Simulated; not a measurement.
# AlN (P6_3mc): B_Al, q = 0, part 2 of 2

How does the lattice of AlN (P6_3mc) respond to B_Al at charge 0, and which states lie at the filling edge? The model is a cell of 72 host atoms with 1 Al taken out and 1 B put in.

Plane-wave PAW DFT, r2SCAN; relaxation and single points of a defect supercell.

So far: The structure; Relaxation, r2SCAN.

## (2) Relaxation, r2SCAN (continued)

Level of this step: plane-wave PAW DFT, r2SCAN; relaxation of all atoms of a defect supercell; PAW set soft_1.

The steps of the relaxation:

| step | energy less that of the first step (eV) | largest force component (eV/Å) |
| --- | --- | --- |
| 1 | 0.0000 | 3.3708 |
| 2 | -2.4465 | 1.8066 |
| 3 | -3.2381 | 0.8937 |
| 4 | -3.2758 | 0.2955 |
| 5 | -3.2846 | 0.0275 |
| 6 | -3.2848 | 0.0109 |

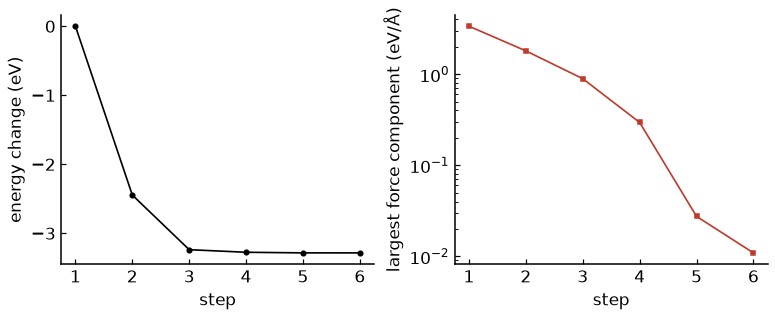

Energy and largest force along the relaxation.

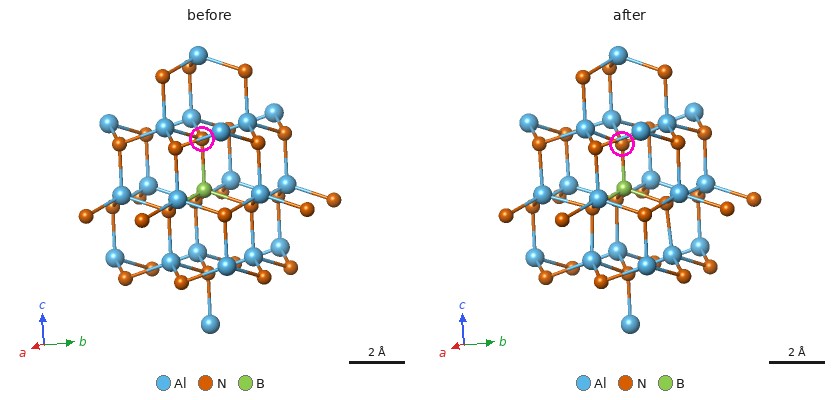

Before and after: the atoms that start within 5 Å of the centre. N40, which moves most, is ringed if it is among them.

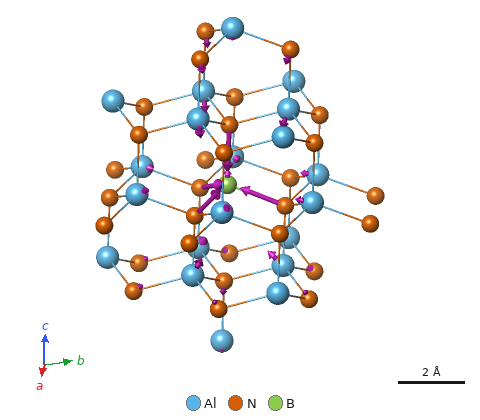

Displacements in the relaxation from the typed sites near the centre, exaggerated, the mean shift taken out; the longest in the cell stands for 0.21 Å.

The atoms that moved most (Å, from the sites as typed, ahead of the random displacement, the mean shift of all atoms taken out):

| atom | dx | dy | dz | length |
| --- | --- | --- | --- | --- |
| N40 | 0.003 | -0.002 | -0.208 | 0.208 |
| N35 | -0.169 | 0.097 | 0.069 | 0.207 |
| N43 | -0.004 | -0.194 | 0.068 | 0.206 |
| N11 | 0.165 | 0.101 | 0.069 | 0.205 |
| Al13 | 0.016 | 0.009 | -0.061 | 0.064 |
| Al37 | -0.015 | 0.009 | -0.061 | 0.064 |
| Al45 | 0.000 | -0.018 | -0.061 | 0.064 |
| Al9 | 0.039 | 0.022 | 0.041 | 0.061 |

The largest force component ends at 0.0109 eV/Å, within the tolerance of 0.02 eV/Å. The energy fell by 3.28 eV, counted from the randomly displaced start.

Neighbours of B34 at the end:

| atom | distance (Å) |
| --- | --- |
| N40 | 1.649 |
| N35 | 1.693 |
| N43 | 1.696 |
| N11 | 1.697 |
| Al37 | 2.973 |
| Al45 | 2.974 |
| Al13 | 2.974 |
| Al33 | 3.042 |
| Al41 | 3.044 |
| Al9 | 3.044 |
| Al58 | 3.066 |
| Al26 | 3.067 |
| Al66 | 3.067 |
| Al2 | 3.068 |
| Al42 | 3.069 |
| Al10 | 3.070 |

## (3) Levels and charges at this geometry

Defect states can disperse in a cell of this size, so the energy is taken again at a 2×2×2 shifted mesh, on the relaxed structure. This run also reports how far each state near the gap is spread.

The sampling is now a 2×2×2 shifted mesh.

q0.point/input.yaml

```yaml
crystal:
  checkpoint: "../q0.relax.run"
  host: checkpoint
basis:
  ecutwfc: 500
  xc_grid: 2
hamiltonian:
  xc: r2scan
  pseudopotentials: { kind: paw, paw: { folder: soft_1 } }
kpoints:
  mp_grid: { grid: [2, 2, 2], shift: [0.5, 0.5, 0.5] }
scf:
  occupations: { method: fermi_dirac, width: 0.01 }
  max_iter: 100
output:
  forces: true
  eigenvalues: true
  charged_corrections:
    epsilon: [4.49, 4.49, 4.72]
    static_epsilon: [8.15, 8.15, 9.65]
    defect_position: [0.444444, 0.555556, 0.499602]
  eigenstates: { localisation: true }
  populations: true
  band_densities: [{ bands: [v1, v1] }, { bands: [c1, c1] }]
  write_density: true
  write_potential: true
  volumetric_format: npy
checkpoint:
  read: "../q0.relax.run"
  write: "../q0.point.run"
  compress: false
  write_wavefunctions: false
  write_every: 100000
```

Command:

```
> dft run input.yaml --threads 4 --pin off --max-ram 7536MiB --backend cpu --events-out ev --progress --plain --runs-dir out
```

Numbers of over 12 decimals in the logs are rounded to 6 here.

The log of the run:

```text
[...]
crystal.checkpoint: the structure is that of <dir>, a `relax` run, at its step 6: its result, under r2scan at a charge of 0 e; 72 atoms read, 0 with a starting moment; crystal.structure_sha256 for this input is
[...]
Crystal: 72 atoms, lattice volume = 748.907 Å³
Basis set: ecut = 500 eV, 18913 PW (Γ), exchange–correlation on 144×144×150 points (8 copies of the dense FFT grid, shifted against one another)
Bands: 216, of which v1, the nominal top of the filled ones, is band 144 counted from 1 (143 counted from 0)
Symmetry: 1 space group operations
[...]
k-points: 4 of 8 (time reversal used)
[...]
SCF iter   6: F=-33039.005777 eV  HF=-33039.005777 eV  |F-HF|=1.42e-8  |Δ(HF+E_count)|=   2.62e-7  Δρ=2.88e-6  dr2=4.47e-8  dr2_τ=6.02e-9  ethr=3.47e-11  ⟨swp⟩=8.8  Hψ=5487  notcnv=0
SCF 1 converged in 6 iterations: F = -33039.005777 eV  dr2 = 4.47e-8
[...]
SCF converged after 6 iterations
Free energy (F): -33039.005777 eV
[...]
Internal energy: -33039.005777 eV  (E = F + TS)
E sigma→0 (E₀):  -33039.005777 eV
Fermi energy:    9.461423 eV
[...]
--- Forces (eV/Å), atoms counted from 1 ---
  atom   1  Al     0.02973301    -0.01332815    -0.01893074
  atom   2  Al    -0.02517249     0.02273180    -0.02485190
  [... 6 atoms left out ...]
  atom   9  Al     0.03015185    -0.00915793    -0.02357910
  [... 1 atom left out ...]
  atom  11  N      0.03463289    -0.07837129     0.03844001
  [... 1 atom left out ...]
  atom  13  Al     0.02258064    -0.01541142    -0.02067614
  [... 20 atoms left out ...]
  atom  34  B     -0.03383539     0.01528067    -0.02591309
  atom  35  N      0.00233903    -0.00058015     0.02799818
  [... 1 atom left out ...]
  atom  37  Al     0.02983730    -0.01669878    -0.01650968
  [... 2 atoms left out ...]
  atom  40  N     -0.03583682     0.02138205    -0.00269192
  atom  41  Al     0.02325002    -0.01942772    -0.02075951
  [... 1 atom left out ...]
  atom  43  N      0.08427645     0.01426841     0.03893432
  [... 1 atom left out ...]
  atom  45  Al     0.02555165    -0.01128107    -0.02284709
  [... 27 atoms left out ...]
  max |Σ_I F_I| component: 3.70e-3 eV/Å
--- Band table (eV) ---
[...]
[... further k-points left out ...]
--- Löwdin populations: 72 sites ---
  site symbol       q [e]
     0     Al      1.8686
     1     Al      1.8717
  [... 6 atoms left out ...]
     8     Al      1.8754
  [... 1 atom left out ...]
    10      N      5.8689
  [... 1 atom left out ...]
    12     Al      1.8665
  [... 20 atoms left out ...]
    33      B      2.6238
    34      N      5.8680
  [... 1 atom left out ...]
    36     Al      1.8668
  [... 2 atoms left out ...]
    39      N      5.8741
    40     Al      1.8754
  [... 1 atom left out ...]
    42      N      5.8687
  [... 1 atom left out ...]
    44     Al      1.8665
  [... 27 atoms left out ...]
  spilling = 0.008249 (of n_electrons = 288.000000)
--- Band densities, each state counted as filled ---
  window                                       electrons  max residual (eV)  cut levels
  bands: [v1, v1]                               2.000000             2.6e-9           0
  bands: [c1, c1]                               2.000000             8.8e-5           0
```

It took 85 s on 4 threads of Arm Neoverse V1, shared host; peak memory 3.9 GiB; 5.5 min of CPU time.

Reading the cycles: dr2 is the Hartree energy of the density residual (eV), the measure of convergence; HF is the Harris–Foulkes estimate of the energy, which meets the free energy F at convergence.

Under r2SCAN at a 2×2×2 shifted mesh the largest force component on this structure is 0.08 eV/Å.

States next to the filling edge at the first k-point, on the run's own zero (eigenstates.tsv). The participation number counts the atoms that a state is spread over, of 72; bands count from 0.

| spin | band | energy (eV) | occupation | participation | largest share on | share |
| --- | --- | --- | --- | --- | --- | --- |
| both | 138 | 6.302 | 2.00 | 40.6 | N40 | 0.06 |
| both | 139 | 6.340 | 2.00 | 37.4 | N35 | 0.07 |
| both | 140 | 6.500 | 2.00 | 42.9 | N19 | 0.04 |
| both | 141 | 6.522 | 2.00 | 38.0 | N35 | 0.06 |
| both | 142 | 6.532 | 2.00 | 38.5 | N11 | 0.05 |
| both | 143 | 6.652 | 2.00 | 43.9 | N35 | 0.04 |
| both | 144 | 12.607 | 0.00 | 57.8 | B34 | 0.03 |
| both | 145 | 12.735 | 0.00 | 65.2 | Al41 | 0.03 |
| both | 146 | 12.826 | 0.00 | 63.6 | Al30 | 0.03 |
| both | 147 | 13.005 | 0.00 | 65.7 | Al50 | 0.03 |
| both | 148 | 13.053 | 0.00 | 65.6 | Al10 | 0.02 |

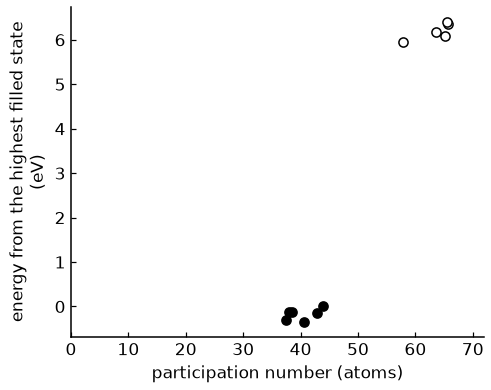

States next to the filling edge at the first k-point: energy against spread. Filled marks are occupied, open marks empty.

Under r2SCAN at the first k-point of a 2×2×2 shifted mesh, the highest filled state is spread over 44 of 72 atoms, and the lowest empty one, 5.95 eV above it, is spread over 58 of 72 atoms.

Löwdin populations of the atoms near the centre, and their excess over far atoms of the same element, which can also hold differences between inequivalent host sites (the log counts sites from 0):

| atom | distance from the centre (Å) | electrons | excess |
| --- | --- | --- | --- |
| B34 | 0.04 | 2.624 | - |
| N43 | 1.68 | 5.869 | -0.195 |
| N11 | 1.68 | 5.869 | -0.195 |
| N35 | 1.68 | 5.868 | -0.196 |
| N40 | 1.69 | 5.874 | -0.190 |
| Al45 | 3.00 | 1.867 | -0.002 |
| Al13 | 3.00 | 1.867 | -0.002 |
| Al37 | 3.01 | 1.867 | -0.001 |

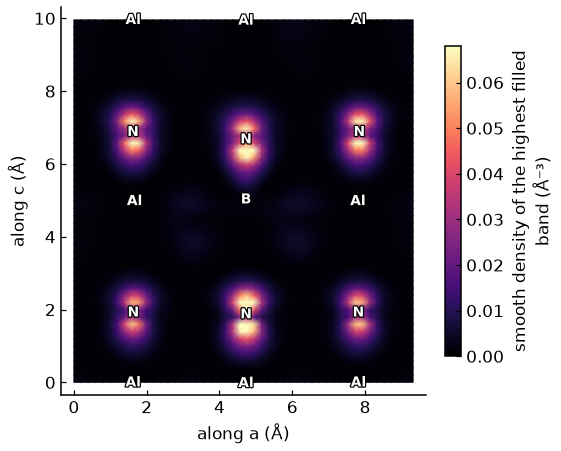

Smooth density of the highest filled band in the ac plane at fractional y = 0.556, through the centre, with atoms of Al and N and B within 0.45 Å of it.

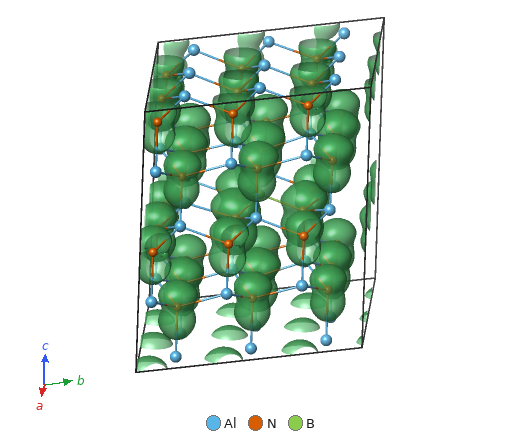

Surface of smooth density of the highest filled band = 0.005 Å⁻³, which holds about 70 % of the integral of its size.

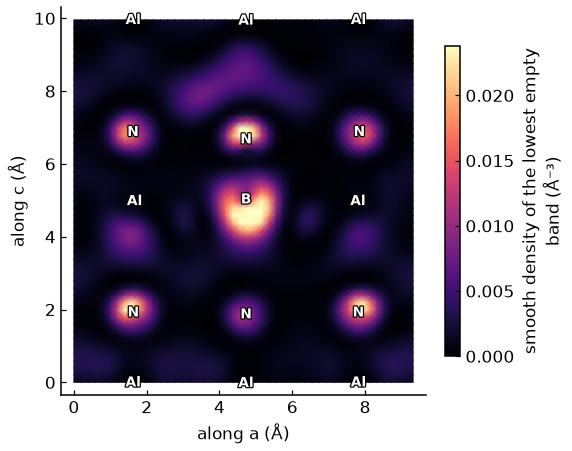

Smooth density of the lowest empty band in the ac plane at fractional y = 0.556, through the centre, with atoms of Al and N and B within 0.45 Å of it.

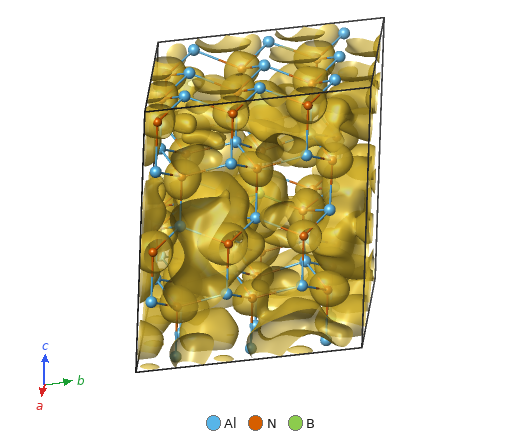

Surface of smooth density of the lowest empty band = 0.0026 Å⁻³, which holds about 70 % of the integral of its size.

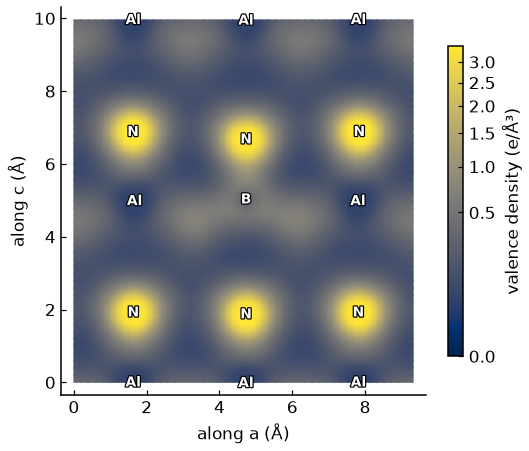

Valence density in the ac plane at fractional y = 0.556, through the centre, with atoms of Al and N and B within 0.45 Å of it. It is the smooth field of the valence electrons, not physical close to the nuclei. The colour scale is stretched toward low values.

From the caveats of place-levels on the r2SCAN run of this state at a 2×2×2 shifted mesh, each cut to its opening words:

- charge 0: its displacements don't fall off away from the defect: farther atoms stand 0.011 Å off the host's places

## (4) What came out

```json
{
 "charge": "0",
 "total moment": "none, the run has no spin polarisation",
 "energy gained in the first finished relaxation of this state as set up": "3.28 eV, from the randomly displaced start",
 "largest displacement from the ideal sites": "0.21 Å",
 "neighbours of B34": "N 1.65, N 1.69, N 1.70, N 1.70, Al 2.97, Al 2.97, Al 2.97 Å",
 "move of B34 off its site": "0.04 Å",
 "highest filled state at the first k-point": "spread over 44 of 72 atoms",
 "lowest empty state at the first k-point": "5.95 eV above it, spread over 58 of 72 atoms"
}
```

What this shows: At charge 0 the cell relaxes by 3.28 eV from its start (a figure that depends in part on that start) in its first finished relaxation; after the last one (r2SCAN) atoms stand up to 0.21 Å from the ideal sites; at the first k-point the highest filled state is spread over 44 of 72 atoms and the lowest empty one lies 5.95 eV above it. place-levels (r2SCAN) holds charge 0 at 0 μB, and puts (+1/0) at -0.01 eV (with band filling) and (0/−1) at 5.42 eV above the valence top, with a gap of 4.88 eV. The energy fell by 3.285 eV from the randomly displaced start; against the sites as typed, N40 ends farthest off, by 0.21 Å, once the mean shift is taken out. What this leaves open: r2SCAN makes the gap too small and tends to spread out bound carriers.

[Logs are printed without paths, hosts, clocks, repeated set-up lines and the standing remarks that a program may print on its own settings, such as how far it seeks lower states.]

[Hosts, paths, dates, database ids (printed as entryN), source tags and the programs' standing remarks are cut or masked in the printed files.]

[A defect's name tells the site on which it was built; relaxed atoms can leave that site.]

[For some hosts the program warned that the k-mesh of the response run may be too coarse for force constants and the static dielectric constant; such warnings are not shown here.]
